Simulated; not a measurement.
# NiTe2 (P-3m1): from the listed cell to zero pressure

Where does the pressure of NiTe2 (P-3m1) vanish?

The COD entry's cell or inner coordinates are ideal or old and differ from later refinements, so a difference from it is no clean test against experiment.

Program: an electronic-structure code. Level of theory: DFT PBE+U (U_eff = 6.2 eV on Ni 3d), scalar-relativistic, plane waves, PAW. These are calculated values, not measurements.

The runs add the D3(BJ) dispersion term to the functional named.

### 1 The structure to begin with

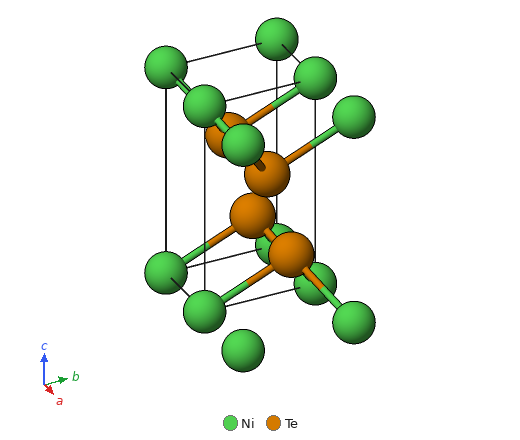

Start, viewed slightly off an axis; nickel green, tellurium orange. 2×1×1 cells are drawn. Atoms on the faces are drawn again on the opposite ones.

As a file:

```
Ni Te
1.0
     3.86100    0.00000    0.00000
    -1.93050    3.34372    0.00000
     0.00000    0.00000    5.29700
Ni Te
1 2
Direct
  0.00000 0.00000 0.00000
  0.33333 0.66667 0.25000
  0.66667 0.33333 0.75000
```

The moments start at Ni 4.00 μB.

### 2 First run, at the start cell

The input, input.yaml:

```yaml
crystal:
  lattice:
    - [3.861, 0.0, 0.0]
    - [-1.9305, 3.343724084, 0.0]
    - [0.0, 0.0, 5.297]
  atoms:
    - { symbol: Ni, position: [0.0, 0.0, 0.0], spin: 4.0 }
    - { symbol: Te, position: [0.3333333333, 0.6666666667, 0.25] }
    - { symbol: Te, position: [0.6666666667, 0.3333333333, 0.75] }
basis:
  ecutwfc: 420
  ecutrho_ratio: 4
kpoints:
  mp_grid: { grid: [4, 4, 3] }
hamiltonian:
  xc: pbe
  hubbard: { sites: [{ species: Ni, l: d, u_eff: 6.2 }] }
  dispersion: d3bj
scf:
  occupations: { method: gaussian, width: 0.05 }
output:
  forces: true
  stress: true
  eigenvalues: true
  populations: true
  hubbard: { sites: [{ species: Ni, l: d }] }
magnetization:
  spin_polarized: true
```

On the command line:

```console
$ dft run input.yaml --threads 8 --pin off --max-ram 22528MiB --backend cpu --events-out ev --progress --plain --runs-dir out
```

Log (excerpt; [...] marks lines left out):

```text
Warning: where an SCF of this run starts from atoms to list the orders of its open shells, Ni (site 0, from 0) starts with 2.00 μB on its 3d shell, in the place of the 4.00 μB that the deck gives it: its open shells can hold no more by Hund's first rule. To start from spheres of the given [...]
Warning: RAYON_NUM_THREADS=8 ignored (pool sized by the plan → 8); use --threads N
Ni: projections on atomic orbitals take those of the free atom [Ne] 3s2 3p6 3d8 4s2, of charge +0.00 (hamiltonian.pseudopotentials.projection_atoms); the dataset's partial waves leave at most 1.6e-6 of an orbital's norm unspanned inside its sphere
Te: projections on atomic orbitals take those of the free atom [Kr] 4d10 5s2 5p4, of charge +0.00 (hamiltonian.pseudopotentials.projection_atoms); the dataset's partial waves leave at most 7.8e-6 of an orbital's norm unspanned inside its sphere
[...]
       -0.866355       0.076068       0.098807
        0.076068      -0.954190       0.057046
        0.098808       0.057047      -3.030709
  P = ⅓ Tr σ = -1.6171 GPa (-16.171 kbar)
--- Band table (eV; the first three rows and the last of 34) ---
[...]
Occupation matrices written to <dir>
--- Löwdin populations: 3 sites ---
  site symbol       q [e]    m [muB]
     0     Ni     17.6451     0.5125
     1     Te     16.0343    -0.0635
     2     Te     16.0343    -0.0635
  spilling = 0.005726 (of n_electrons = 50.000000)
--- Occupation matrices: 1 shell (run DFT+U table (all-electron-ortho-atomic); ε = 2.00e-2, under-converged) ---
  Ni0 d_3D: site group D3d (-3m)
  Ni0 d_3D up     Tr n = 4.7405  λ = 0.899 0.910 0.976 0.977 0.978  [2× yz 0.32 Eg(1.00) | 3× z2 0.33 Eg(0.67)]
  Ni0 d_3D dn     Tr n = 4.2190  λ = 0.597 0.698 0.973 0.975 0.976  [yz 0.48 Eg(1.00) | xz 0.50 Eg(1.00) | 3× z2 0.33 Eg(0.67)]
  Tr n, λ and their labels are of the run-group-symmetrised matrices; stabiliser: 4 of 24 elements of G0×{1,Θ} (closed), max defect 4.4e-15 at τ = 5.3e-3
```

Wall time 9.7 s (8 threads of Intel Xeon Platinum 8259CL at 2.50GHz (Skylake/Cascade Lake), shared host); peak memory 0.64 GiB.

In short: volume 22.795 Å³/atom, pressure -1.62 GPa, a metal on this mesh, moments in the atoms' spheres Ni 0.53 μB.

### 3 The same volume, run 2

input.yaml: that of step 2 with these lines changed.

```diff
@@ -13,3 +13,3 @@
 kpoints:
-  mp_grid: { grid: [4, 4, 3] }
+  mp_grid: { grid: [8, 8, 6] }
 hamiltonian:
@@ -20,2 +20,3 @@
   occupations: { method: gaussian, width: 0.05 }
+  lower_state_search: "off"
 output:
@@ -28 +29,7 @@
   spin_polarized: true
+checkpoint:
+  read: start.run
+  write: ck
+  compress: false
+  write_wavefunctions: false
+  write_every: 100000
```

start.run holds the state that an earlier run reached from these same starting moments.

On the command line:

```console
$ dft run input.yaml --threads 8 --pin off --max-ram 22528MiB --backend cpu --events-out ev --progress --plain --runs-dir out
```

Log:

```text
checkpoint.read: the saved state is not known to keep all of this run's symmetry; the run is made under 4 of its 12 symmetry operations, on 114 k-points of its mesh in the place of 50
Warning: RAYON_NUM_THREADS=8 ignored (pool sized by the plan → 8); use --threads N
Ni: projections on atomic orbitals take those of the free atom [Ne] 3s2 3p6 3d8 4s2, of charge +0.00 (hamiltonian.pseudopotentials.projection_atoms); the dataset's partial waves leave at most 1.6e-6 of an orbital's norm unspanned inside its sphere
Te: projections on atomic orbitals take those of the free atom [Kr] 4d10 5s2 5p4, of charge +0.00 (hamiltonian.pseudopotentials.projection_atoms); the dataset's partial waves leave at most 7.8e-6 of an orbital's norm unspanned inside its sphere
Engine: dft, x86_64-unknown-linux-gnu
Pseudopotentials: kind: paw
Pseudopotential: Ni, paw, valence charge 18, recommended cutoff 420 eV (normal), Ni.paw
Pseudopotential: Te, paw, valence charge 16, recommended cutoff 420 eV (normal), Te.paw
Functional definition: PBE
  parameter kappa = 0.804
  parameter beta = 0.06672455060314922
  exchange = pbe_x(kappa = kappa, mu = beta*pi^2/3)
  correlation = pbe_c(beta = beta)
Crystal: 3 atoms, lattice volume = 68.385 Å³
Basis set: ecut = 420 eV, 1325 PW (Γ), exchange–correlation on 54×54×72 points (8 copies of the dense FFT grid, shifted against one another)
Bands: 33, of which v1, the nominal top of the filled ones, is band 25 counted from 1 (24 counted from 0)
Symmetry: 4 space group operations
k-points: 114 of 384
Non-local potential: Ni, projectors of the file, l = 0: 3, l = 1: 2, l = 2: 3, l = 3: 1
Non-local potential: Te, projectors of the file, l = 0: 2, l = 1: 2, l = 2: 2, l = 3: 2
PAW form: soft (Blöchl's): semilocal exchange-correlation on the pseudo side does not see the compensation charge
PAW one-centre angular grid: Ni, 590 points (default); XC on 64 Gauss nodes
PAW one-centre angular grid: Te, 590 points (default); XC on 64 Gauss nodes
Initial density: read from a saved state, or passed on in memory by an earlier SCF of this step, an earlier step, the calling program or the single point that the run made first
Stability of the state it starts from, as read at its close in the collinear treatment: not read negative (lowest Ritz value 0.23 of the free energy's curvature over one without interaction, by its minimisation under the symmetry group of the SCF that read it); nothing settles its magnetic order
Starting moments: Σ|m| = 4 μB on 1 of 3 sites; this step starts from the density that it was given
Initial wavefunctions: pseudopotential atomic-orbital guess
Functional: x = pbe(κ = 0.804, μ = 0.2195149727645171), c = pbe(β = 0.06672455060314922)
iter 1 solved again at ethr=1.15e-5 eV; its pass at ethr=3.10e-3 eV (dr2=5.76e-3 eV) is discarded
SCF iter   1: F=—  HF=-19799.087413 eV  |F-HF|=—  |Δ(HF+E_count)|=         —  Δρ=1.81e-3 (↑1.81e-3 ↓1.51e-3)  dr2=5.86e-3  dr2_m=1.90e-4  M=0.376 μB ∫|m|=0.745 μB  β_m=0.30  ethr=1.15e-5  ⟨swp⟩=2.1  Hψ=47898  notcnv=0
preconditioner: auto → Kerker (q_TF=auto, 2.590 Å⁻¹)  [metal: Δε(μ)=0.015 eV  Ē_g=10.705 eV  σ=0.050 eV  W_gap=0.17  n_scr=22 (ndim 8)  ℏωp=21.1 eV  f_vac=0.011  D(μ)=1.23/eV (n_scr^D=2)]
spin=Collinear: Kerker preconditioning applied to the charge; magnetization (m = ρ↑ − ρ↓) channel mixes plain (no charge-response kernel on spin).
SCF iter   2: F=—  HF=-19799.087305 eV  |F-HF|=—  |Δ(HF+E_count)|=   1.08e-4  Δρ=1.34e-3 (↑6.37e-4 ↓1.34e-3)  dr2=8.69e-4  dr2_m=3.29e-4  M=0.376 μB ∫|m|=0.734 μB  β_m=0.32  ethr=1.15e-5  ⟨swp⟩=2.0  Hψ=9429  notcnv=0
SCF iter   3: F=—  HF=-19799.087421 eV  |F-HF|=—  |Δ(HF+E_count)|=   1.16e-4  Δρ=7.97e-4 (↑7.94e-4 ↓7.97e-4)  dr2=7.26e-4  dr2_m=1.92e-4  M=0.376 μB ∫|m|=0.735 μB  β_m=0.15  ethr=1.74e-6  ⟨swp⟩=2.0  Hψ=8798  notcnv=0
SCF iter   4: F=—  HF=-19799.087626 eV  |F-HF|=—  |Δ(HF+E_count)|=   2.05e-4  Δρ=8.90e-4 (↑3.91e-4 ↓8.90e-4)  dr2=2.26e-4  dr2_m=1.92e-4  M=0.375 μB ∫|m|=0.728 μB  β_m=0.19  ethr=1.45e-6  ⟨swp⟩=1.0  Hψ=7527  notcnv=0
SCF iter   5: F=—  HF=-19799.087937 eV  |F-HF|=—  |Δ(HF+E_count)|=   3.11e-4  Δρ=7.02e-4 (↑2.58e-4 ↓7.02e-4)  dr2=7.86e-5  dr2_m=1.27e-4  M=0.375 μB ∫|m|=0.720 μB  β_m=0.36  ethr=4.53e-7  ⟨swp⟩=2.9  Hψ=12630  notcnv=0
SCF iter   6: F=—  HF=-19799.088548 eV  |F-HF|=—  |Δ(HF+E_count)|=   6.11e-4  Δρ=3.03e-4 (↑2.80e-4 ↓3.03e-4)  dr2=7.94e-5  dr2_m=2.41e-5  M=0.373 μB ∫|m|=0.700 μB  β_m=0.79  ethr=1.57e-7  ⟨swp⟩=2.3  Hψ=13360  notcnv=0
SCF iter   7: F=—  HF=-19799.088815 eV  |F-HF|=—  |Δ(HF+E_count)|=   2.67e-4  Δρ=2.70e-4 (↑1.48e-4 ↓2.70e-4)  dr2=7.66e-5  dr2_m=6.83e-6  M=0.370 μB ∫|m|=0.683 μB  β_m=0.90  ethr=1.57e-7  ⟨swp⟩=2.1  Hψ=13222  notcnv=0
SCF iter   8: F=—  HF=-19799.088880 eV  |F-HF|=—  |Δ(HF+E_count)|=   6.56e-5  Δρ=9.49e-5 (↑8.86e-5 ↓9.49e-5)  dr2=5.78e-6  dr2_m=3.11e-6  M=0.368 μB ∫|m|=0.675 μB  β_m=0.95  ethr=1.53e-7  ⟨swp⟩=2.0  Hψ=11508  notcnv=0
SCF iter   9: F=—  HF=-19799.088913 eV  |F-HF|=—  |Δ(HF+E_count)|=   3.32e-5  Δρ=2.06e-4 (↑2.17e-5 ↓2.06e-4)  dr2=2.23e-5  dr2_m=7.38e-6  M=0.367 μB ∫|m|=0.673 μB  β_m=0.95  ethr=1.16e-8  ⟨swp⟩=2.6  Hψ=13550  notcnv=0
SCF iter  10: F=—  HF=-19799.088940 eV  |F-HF|=—  |Δ(HF+E_count)|=   2.70e-5  Δρ=1.85e-4 (↑3.25e-5 ↓1.85e-4)  dr2=2.07e-5  dr2_m=5.21e-6  M=0.368 μB ∫|m|=0.677 μB  β_m=0.97  ethr=1.16e-8  ⟨swp⟩=2.6  Hψ=13401  notcnv=0
SCF iter  11: F=—  HF=-19799.088952 eV  |F-HF|=—  |Δ(HF+E_count)|=   1.16e-5  Δρ=1.52e-4 (↑1.06e-4 ↓1.52e-4)  dr2=3.39e-5  dr2_m=4.17e-7  M=0.370 μB ∫|m|=0.683 μB  β_m=0.92  ethr=1.16e-8  ⟨swp⟩=2.5  Hψ=13692  notcnv=0  defer=1
SCF iter  12: F=—  HF=-19799.088949 eV  |F-HF|=—  |Δ(HF+E_count)|=   2.91e-6  Δρ=4.80e-5 (↑3.76e-5 ↓4.80e-5)  dr2=4.02e-6  dr2_m=3.93e-8  M=0.371 μB ∫|m|=0.684 μB  β_m=0.96  ethr=1.16e-8  ⟨swp⟩=2.1  Hψ=9269  notcnv=0  defer=1
SCF iter  13: F=—  HF=-19799.088949 eV  |F-HF|=—  |Δ(HF+E_count)|=   1.47e-7  Δρ=1.14e-5 (↑6.67e-6 ↓1.14e-5)  dr2=1.60e-7  dr2_m=1.03e-8  M=0.371 μB ∫|m|=0.685 μB  β_m=0.98  ethr=8.04e-9  ⟨swp⟩=1.4  Hψ=7512  notcnv=0  defer=1
iter 14 met the thresholds in force, and the SCF goes on: an eigenvalue changes by 0.98 meV, over its tolerance of 0.50 meV (output.eigenvalues, Limitations)
SCF iter  14: F=-19799.088949 eV  HF=-19799.088949 eV  |F-HF|=1.59e-8  |Δ(HF+E_count)|=   2.79e-7  Δρ=4.03e-6 (↑2.42e-6 ↓4.03e-6)  dr2=2.89e-8  dr2_m=1.49e-9  M=0.371 μB ∫|m|=0.686 μB  β_m=0.99  ethr=2.00e-10  ⟨swp⟩=6.4  Hψ=33501  notcnv=0
SCF iter  15: F=-19799.088949 eV  HF=-19799.088949 eV  |F-HF|=1.22e-9  |Δ(HF+E_count)|=   3.99e-8  Δρ=1.99e-6 (↑9.26e-7 ↓1.99e-6)  dr2=4.49e-9  dr2_m=2.95e-10  M=0.371 μB ∫|m|=0.686 μB  ethr=5.77e-11  ⟨swp⟩=2.0  Hψ=27112  notcnv=0
SCF 1 converged in 15 iterations: F = -19799.088949 eV  dr2 = 4.49e-9
SCF converged after 15 iterations
an eigenvalue changed by more than its tolerance at an iteration that met the thresholds in force, so the SCF went on 1 time: the last check found none over its tolerance
Magnetization: 0.3712 μB (25.1856 up, 24.8144 down)
Absolute magnetization: 0.6888 μB (∫|ρ↑−ρ↓|, with the PAW one-centre terms)
Spin contamination: 0.1071 ħ² per cell (⟨S²⟩ above its minimum at these occupations)
Per-site moments (μB) at R_I (Å): [(0.49255010352547546, 1.069540597423984), (-0.03419064815750414, 1.069540597423984), (-0.034190648157503806, 1.069540597423984)]
Free energy (F): -19799.088949 eV
Harris-Foulkes:  -19799.088949 eV  (|F-HF|=1.22e-9)
Internal energy: -19799.087319 eV  (E = F + TS)
E sigma→0 (E₀):  -19799.088134 eV
Entropy (-TS):   -0.001630 eV (-0.543 meV/atom)
Fermi energy:    12.164659 eV
--- Per-component energies (eV) ---
  E_band       = -824.986561
  E_kinetic    = 647.827542
  E_local      = -7050.528195  (includes V_loc(G=0)·N_el)
  E_nonlocal   = 24.198245
  E_hartree    = 3596.944899
  E_xc         = -333.492739
  E_vxc        = -317.861121  (∫ρ·V_xc dr)
  E_hubbard    = 2.409289  (on-site DFT+U / exact-exchange correction)
  E_vhub       = -22.961763  (the Hubbard potential's part of the band-sum identity)
  E_paw        = -10962.461294  (= ΣΔE_a)
  E_vpaw       = -1299.548370  (= ΣTr[D̂ρ^β])
  E_aug_tail   = 0.000191  (compensation charges beyond the density's cutoff)
  E_ewald      = -5722.527031
  E_disp       = -1.458227  (pairwise vdW)
  E_smearing   = -0.001630  (= −TS)
  E_closure    = 0.000000  (closes the sum)
  Σ components = -19799.088949   (vs F -19799.088949, Δ=0.00e0)
--- Forces (eV/Å), atoms counted from 1 ---
  atom   1  Ni     0.00000000     0.00000000     0.00000000
  atom   2  Te    -0.00001223    -0.00000706     0.09065386
  atom   3  Te     0.00001223     0.00000706    -0.09065386
  max |Σ_I F_I| component: 0.00e0 eV/Å
--- Stress (GPa, compression-positive) ---
       -1.180660       0.000137       0.000316
        0.000137      -1.180818       0.000182
        0.000309       0.000178      -2.713091
  P = ⅓ Tr σ = -1.6915 GPa (-16.915 kbar)
--- Band table (eV; the first three rows and the last of 228) ---
  k-point 0 ↑: bands = ["-90.3043", "-50.7599", "-50.7596", "-50.6972", "-25.0752", "-25.0745", "-25.0745", "-25.0729", "-25.0513", "-25.0513", "-25.0326", "-25.0326", "-25.0316", "-25.0316", "-1.4671", "1.8123", "5.8959", "7.2670", "7.2674", "8.0739", "8.0740", "8.8402", "12.5953", "12.5953", "12.7301", "12.7302", "14.5458", "15.8713", "17.8161", "18.7875", "18.7875", "21.9792", "21.9792"]
[... 3 lines left out ...]
Occupation matrices written to <dir>
--- Löwdin populations: 3 sites ---
  site symbol       q [e]    m [muB]
     0     Ni     17.6447     0.4721
     1     Te     16.0325    -0.0481
     2     Te     16.0325    -0.0481
  spilling = 0.005808 (of n_electrons = 50.000000)
--- Occupation matrices: 1 shell (run DFT+U table (all-electron-ortho-atomic); ε = 1.74e-3) ---
  Ni0 d_3D: site group D3d (-3m)
  Ni0 d_3D up     Tr n = 4.7222  λ = 0.894 0.894 0.977 0.978 0.978  [2× xz 0.31 Eg(1.00) | 3× z2 0.33 Eg(0.67)]
  Ni0 d_3D dn     Tr n = 4.2392  λ = 0.657 0.657 0.974 0.976 0.976  [2× xz 0.33 Eg(1.00) | 3× z2 0.33 Eg(0.67)]
  Tr n, λ and their labels are of the run-group-symmetrised matrices; stabiliser: 12 of 24 elements of G0×{1,Θ} (closed), max defect 2.7e-4 at τ = 3.7e-4
```

Run time: 8.3 s. Hardware: 8 threads of Intel Xeon Platinum 8259CL at 2.50GHz (Skylake/Cascade Lake), shared host; peak memory 0.92 GiB.

Read off: volume 22.795 Å³/atom, pressure -1.69 GPa, a metal on this mesh, moments in the atoms' spheres Ni 0.49 μB.

[end of part 1 of 4]
